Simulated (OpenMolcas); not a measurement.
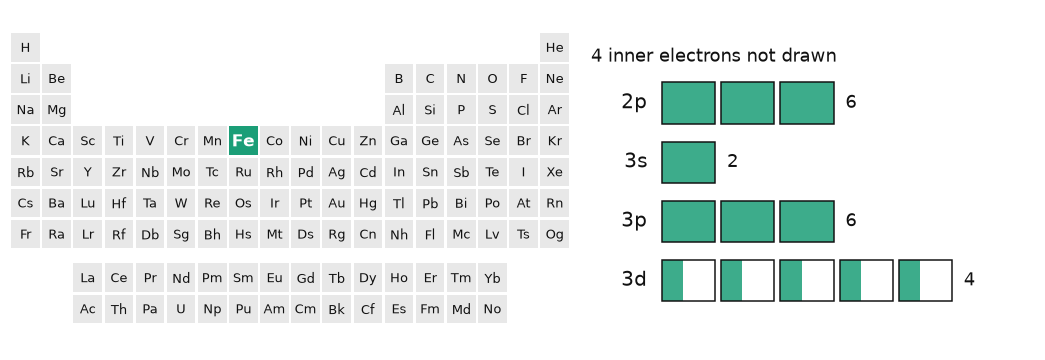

Left, the place of iron in the periodic table; right, the outer shells of the leading configuration of the lowest level: a box for each of the 2l + 1 orbitals, shaded by the share of the shell that is filled, with the electron count at the right.

# Fe⁴⁺: multiconfigurational calculation (part 1 of 2)

System: Fe⁴⁺, among 6 point charges of −0.75 e at 2.05 Å, trigonal antiprism (D3d), axial distortion 0.97, whose field is part of the energies.
Method: state-averaged CASSCF, active space 4 electrons in the shell 3d, basis ANO-RCC-VDZP, DKH2 scalar Hamiltonian, spin-orbit coupling by RASSI with atomic mean-field integrals (OpenMolcas).

## Input file
```
&GATEWAY
Coord
1

Fe 0.0 0.0 0.0
Basis=ANO-RCC-VDZP
Group=XYZ
NoMove
AngMom=0.0 0.0 0.0
AMFI
XField
3 Angstrom 0
0.000000 1.639215 1.231046 -0.750000
1.419602 -0.819607 1.231046 -0.750000
1.419602 0.819607 -1.231046 -0.750000
&SEWARD
&RASSCF
FileOrb=start.orb
Symmetry=1
Spin=5
nActEl=4 0 0
Inactive=3 6
Ras2=5 0
CIRoot=5 5 1
SDav=5
CIMx=300
Iter=120 100
PrWF=0.3
OrbListing=Nothing
MaxOrb=0
>>> COPY $Project.JobIph JOB001
&RASSCF
FileOrb=start.orb
Symmetry=1
Spin=3
nActEl=4 0 0
Inactive=3 6
Ras2=5 0
CIRoot=45 45 1
SDav=45
CIMx=300
Iter=120 100
PrWF=0.3
OrbListing=Nothing
MaxOrb=0
>>> COPY $Project.JobIph JOB002
&RASSCF
FileOrb=start.orb
Symmetry=1
Spin=1
nActEl=4 0 0
Inactive=3 6
Ras2=5 0
CIRoot=50 50 1
SDav=50
CIMx=300
Iter=120 100
PrWF=0.3
OrbListing=Nothing
MaxOrb=0
>>> COPY $Project.JobIph JOB003
&RASSI
NrOfJobIphs=3 5 45 50
1 2 3 4 5
1 2 3 4 5 6 7 8 9 10 11 12 13 14 15 16 17 18 19 20 21 22 23 24 25 26 27
28 29 30 31 32 33 34 35 36 37 38 39 40 41 42 43 44 45
1 2 3 4 5 6 7 8 9 10 11 12 13 14 15 16 17 18 19 20 21 22 23 24 25 26 27
28 29 30 31 32 33 34 35 36 37 38 39 40 41 42 43 44 45 46 47 48 49 50
IphNames
JOB001
JOB002
JOB003
EJob
SpinOrbit
DIPRint=1.0
SOCoupling=1000.0
Subsets=2
Property=9
'ANGMOM' 1 'ANGMOM' 2 'ANGMOM' 3 'MLTPL  1' 1 'MLTPL  1' 2 'MLTPL  1' 3
'AMFI' 1 'AMFI' 2 'AMFI' 3
SOProperty=3
'ANGMOM' 1 'ANGMOM' 2 'ANGMOM' 3
```

The file start.orb holds starting orbitals from an earlier step. A driver script formed the levels outside the program, from RASSI's spin-orbit matrix and the active-space energies, averaged over the components of each term or state.

Hardware: 1 thread of Arm Neoverse V1, 24 GiB of memory available, shared host.

Launched with:
```bash
OMP_NUM_THREADS=1 MOLCAS_MEM=1689 MOLCAS_PROJECT=a pymolcas a.inp > a.log  # once for each step of the input, in one work folder
```

## The program's output (extracts)
```
--- SEWARD ---
Basis set label: FE.ANO-RCC...5S4P2D1F.

      Electronic valence basis set:
      ------------------
      Associated Effective Charge  26.000000 au
      Associated Actual Charge     26.000000 au
      Nuclear Model: Point charge

      Shell  nPrim  nBasis  Cartesian Spherical Contaminant
         s      21       5        X
         p      15       4        X
         d      10       2                 X
         f       6       1                 X
                  Relativistic Douglas-Kroll-Hess integrals:
                    - DKH order of Hamiltonian: 2
                    - DKH order of Properties : 0
                  Atomic mean-field integrals
--- RASSCF ---
Wave function specifications:
      -----------------------------

      Number of closed shell electrons          18
      Number of electrons in active shells       4
      Max number of holes in RAS1 space          0
      Max nr of electrons in RAS3 space          0
      Number of inactive orbitals                9
      Number of active orbitals                  5
      Number of secondary orbitals              20
      Spin quantum number                      2.0
      State symmetry                             1
Orbital specifications:
      -----------------------

      Symmetry species                           1   2
                                                ag  au
      Frozen orbitals                            0   0
      Inactive orbitals                          3   6
      Active orbitals                            5   0
      RAS1 orbitals                              0   0
      RAS2 orbitals                              5   0
      RAS3 orbitals                              0   0
      Secondary orbitals                         7  13
      Deleted orbitals                           0   0
      Number of basis functions                 15  19
      Number of CSFs                             5
      Number of root(s) required                 5
      Iter CI   SX   CI       RASSCF       Energy    max ROT     max BLB   max BLB  Level Ln srch  Step   QN
          iter iter root      energy       change     param      element    value   shift minimum  type update
 Nr of preliminary CI iterations:   1
      Total energies have been shifted. Add                -1000.00 au
        1   1    7    0  -271.55192579    0.00E+00   2.30E-01*   6  12 2 -6.50E-01*  0.00   0.00    SX    NO
        2   1    6    0  -272.12675914   -5.75E-01* -2.28E-02    5  11 2  2.36E-01*  0.00   0.00    SX    NO
        3   1    6    0  -272.14248620   -1.57E-02* -1.97E-02    6  12 2 -3.54E-02*  0.00   0.00    SX    NO
        4   1    6    0  -272.14409501   -1.61E-03* -8.21E-03    5  11 2  2.18E-02*  0.00   0.00    SX    NO
        5   1    5    0  -272.14440722   -3.12E-04*  2.62E-03    6  12 2 -9.41E-03*  0.00   0.68    QN   YES
        6   1    4    0  -272.14449206   -8.48E-05* -5.10E-05    6  12 2 -8.81E-05   0.00   1.02    QN   YES
        7   1    3    0  -272.14449208   -2.31E-08*  2.13E-06    5  11 2  4.88E-06   0.00   1.00    QN   YES
        8   1    2    0  -272.14449208   -1.96E-11   7.42E-07    6  10 1  7.94E-07   0.00   0.92    QN   YES
      Convergence after  8 iterations
        9   1    2    0  -272.14449208    6.82E-13   7.42E-07    6  10 1 -1.40E-07   0.00   0.92    QN   YES
      Natural orbitals and occupation numbers for root  1
      sym 1:   1.000000   1.000000   1.000000   0.000000   1.000000
      Natural orbitals and occupation numbers for root  2
      sym 1:   1.000000  -0.000000   1.000000   1.000000   1.000000
      Natural orbitals and occupation numbers for root  3
      sym 1:   1.000000   1.000000   0.000000   1.000000   1.000000
::    RASSCF root number  1 Total energy:  -1272.14654174
::    RASSCF root number  2 Total energy:  -1272.14654174
::    RASSCF root number  3 Total energy:  -1272.14400317
::    RASSCF root number  4 Total energy:  -1272.14268688
::    RASSCF root number  5 Total energy:  -1272.14268688
--- RASSCF ---
Wave function specifications:
      -----------------------------

      Number of closed shell electrons          18
      Number of electrons in active shells       4
      Max number of holes in RAS1 space          0
      Max nr of electrons in RAS3 space          0
      Number of inactive orbitals                9
      Number of active orbitals                  5
      Number of secondary orbitals              20
      Spin quantum number                      1.0
      State symmetry                             1
Orbital specifications:
      -----------------------

      Symmetry species                           1   2
                                                ag  au
      Frozen orbitals                            0   0
      Inactive orbitals                          3   6
      Active orbitals                            5   0
      RAS1 orbitals                              0   0
      RAS2 orbitals                              5   0
      RAS3 orbitals                              0   0
      Secondary orbitals                         7  13
      Deleted orbitals                           0   0
      Number of basis functions                 15  19
      Number of CSFs                            45
      Number of root(s) required                45
      Iter CI   SX   CI       RASSCF       Energy    max ROT     max BLB   max BLB  Level Ln srch  Step   QN
          iter iter root      energy       change     param      element    value   shift minimum  type update
 Nr of preliminary CI iterations:   1
      Total energies have been shifted. Add                -1000.00 au
        1   1    6    0  -271.95782455    0.00E+00  -1.33E-02    4  11 1 -1.69E-02*  0.00   0.00    SX    NO
        2   1    5    0  -271.95863121   -8.07E-04* -4.04E-03    6  12 2 -1.35E-02*  0.00   0.00    SX    NO
        3   1    5    0  -271.95872792   -9.67E-05* -1.97E-03    6  12 2  5.02E-03*  0.00   0.00    SX    NO
        4   1    5    0  -271.95874678   -1.89E-05* -8.71E-04    6  12 2 -2.34E-03*  0.00   0.00    SX    NO
        5   1    4    0  -271.95875060   -3.82E-06* -2.70E-04    6  12 2  1.04E-03*  0.00   0.69    QN   YES
        6   1    2    0  -271.95875156   -9.62E-07* -2.57E-07    6  12 2  8.51E-07   0.00   1.00    QN   YES
        7   1    1    0  -271.95875156   -3.64E-12  -5.98E-10    6  10 1  3.78E-08   0.00   1.00    QN   YES
      Convergence after  7 iterations
        8   1    1    0  -271.95875156    2.27E-13  -5.98E-10    6  10 1  3.78E-08   0.00   1.00    QN   YES
      Natural orbitals and occupation numbers for root  1
      sym 1:   0.982231   0.437449   0.430557   1.169301   0.980461
      Natural orbitals and occupation numbers for root  2
      sym 1:   1.168891   0.430469   0.437545   0.972552   0.990543
      Natural orbitals and occupation numbers for root  3
      sym 1:   1.183296   0.426664   0.426663   0.981689   0.981688
::    RASSCF root number  1 Total energy:  -1272.02554681
::    RASSCF root number  2 Total energy:  -1272.02554681
::    RASSCF root number  3 Total energy:  -1272.02510243
::    RASSCF root number  4 Total energy:  -1272.02450731
::    RASSCF root number  5 Total energy:  -1272.02450731
::    RASSCF root number  6 Total energy:  -1272.02246521
::    RASSCF root number  7 Total energy:  -1272.02246520
::    RASSCF root number  8 Total energy:  -1272.02237256
::    RASSCF root number  9 Total energy:  -1272.02177800
::    RASSCF root number 10 Total energy:  -1272.02177800
::    RASSCF root number 11 Total energy:  -1272.02167022
::    RASSCF root number 12 Total energy:  -1272.00987045
::    RASSCF root number 13 Total energy:  -1272.00987045
::    RASSCF root number 14 Total energy:  -1272.00929473
::    RASSCF root number 15 Total energy:  -1272.00657552
::    RASSCF root number 16 Total energy:  -1272.00542630
::    RASSCF root number 17 Total energy:  -1272.00542630
::    RASSCF root number 18 Total energy:  -1272.00514190
::    RASSCF root number 19 Total energy:  -1272.00343053
::    RASSCF root number 20 Total energy:  -1272.00330679
::    RASSCF root number 21 Total energy:  -1272.00330678
::    RASSCF root number 22 Total energy:  -1271.99359273
::    RASSCF root number 23 Total energy:  -1271.99227609
::    RASSCF root number 24 Total energy:  -1271.99226357
::    RASSCF root number 25 Total energy:  -1271.99226357
::    RASSCF root number 26 Total energy:  -1271.99177450
::    RASSCF root number 27 Total energy:  -1271.99177450
::    RASSCF root number 28 Total energy:  -1271.98952235
::    RASSCF root number 29 Total energy:  -1271.98933080
::    RASSCF root number 30 Total energy:  -1271.98933080
--- RASSCF ---
Wave function specifications:
      -----------------------------

      Number of closed shell electrons          18
      Number of electrons in active shells       4
      Max number of holes in RAS1 space          0
      Max nr of electrons in RAS3 space          0
      Number of inactive orbitals                9
      Number of active orbitals                  5
      Number of secondary orbitals              20
      Spin quantum number                      0.0
      State symmetry                             1
Orbital specifications:
      -----------------------

      Symmetry species                           1   2
                                                ag  au
      Frozen orbitals                            0   0
      Inactive orbitals                          3   6
      Active orbitals                            5   0
      RAS1 orbitals                              0   0
      RAS2 orbitals                              5   0
      RAS3 orbitals                              0   0
      Secondary orbitals                         7  13
      Deleted orbitals                           0   0
      Number of basis functions                 15  19
      Number of CSFs                            50
      Number of root(s) required                50
      Iter CI   SX   CI       RASSCF       Energy    max ROT     max BLB   max BLB  Level Ln srch  Step   QN
          iter iter root      energy       change     param      element    value   shift minimum  type update
 Nr of preliminary CI iterations:   1
      Total energies have been shifted. Add                -1000.00 au
        1   1    5    0  -271.86635171    0.00E+00  -4.81E-03    4  12 1 -6.15E-03*  0.00   0.00    SX    NO
        2   1    5    0  -271.86656189   -2.10E-04* -1.43E-03    6  12 2 -6.94E-03*  0.00   0.00    SX    NO
        3   1    5    0  -271.86658619   -2.43E-05*  6.98E-04    6  12 2  2.50E-03*  0.00   0.00    SX    NO
        4   1    4    0  -271.86659084   -4.65E-06* -3.05E-04    6  12 2 -1.16E-03*  0.00   0.00    SX    NO
        5   1    4    0  -271.86659176   -9.20E-07*  9.41E-05    6  12 2  5.13E-04*  0.00   0.69    QN   YES
        6   1    2    0  -271.86659199   -2.27E-07*  7.02E-08    2  10 2 -2.38E-07   0.00   1.00    QN   YES
        7   1    1    0  -271.86659199    1.59E-12   2.23E-11    5   7 2  2.53E-08   0.00   0.02    QN   YES
      Convergence after  7 iterations
        8   1    1    0  -271.86659199    0.00E+00   2.23E-11    5   7 2  2.54E-08   0.00   0.02    QN   YES
      Natural orbitals and occupation numbers for root  1
      sym 1:   1.142300   0.297511   0.484842   0.889799   1.185549
      Natural orbitals and occupation numbers for root  2
      sym 1:   0.488910   0.294386   1.256333   0.987397   0.972975
      Natural orbitals and occupation numbers for root  3
      sym 1:   0.224815   0.513155   1.295918   0.900422   1.065690
::    RASSCF root number  1 Total energy:  -1271.96540657
::    RASSCF root number  2 Total energy:  -1271.96540657
::    RASSCF root number  3 Total energy:  -1271.96516777
::    RASSCF root number  4 Total energy:  -1271.96516777
::    RASSCF root number  5 Total energy:  -1271.96493341
::    RASSCF root number  6 Total energy:  -1271.96415512
::    RASSCF root number  7 Total energy:  -1271.96214969
::    RASSCF root number  8 Total energy:  -1271.96203405
::    RASSCF root number  9 Total energy:  -1271.96158142
::    RASSCF root number 10 Total energy:  -1271.96158142
::    RASSCF root number 11 Total energy:  -1271.96106540
::    RASSCF root number 12 Total energy:  -1271.96106539
::    RASSCF root number 13 Total energy:  -1271.96088582
::    RASSCF root number 14 Total energy:  -1271.95561178
::    RASSCF root number 15 Total energy:  -1271.95523965
::    RASSCF root number 16 Total energy:  -1271.95523964
::    RASSCF root number 17 Total energy:  -1271.95211696
::    RASSCF root number 18 Total energy:  -1271.95211696
::    RASSCF root number 19 Total energy:  -1271.95062428
::    RASSCF root number 20 Total energy:  -1271.95062428
::    RASSCF root number 21 Total energy:  -1271.95038561
::    RASSCF root number 22 Total energy:  -1271.94888190
::    RASSCF root number 23 Total energy:  -1271.92090630
::    RASSCF root number 24 Total energy:  -1271.90807031
::    RASSCF root number 25 Total energy:  -1271.90807031
::    RASSCF root number 26 Total energy:  -1271.90435487
::    RASSCF root number 27 Total energy:  -1271.90435487
::    RASSCF root number 28 Total energy:  -1271.90337873
::    RASSCF root number 29 Total energy:  -1271.86916875
::    RASSCF root number 30 Total energy:  -1271.86902761
```

(Continued in part 2.) Outcome of the run: converged.

Time and hardware: the OpenMolcas run behind this took 24 s of wall time on one thread of Arm Neoverse V1. The machine was shared with other jobs, which can slow a run.
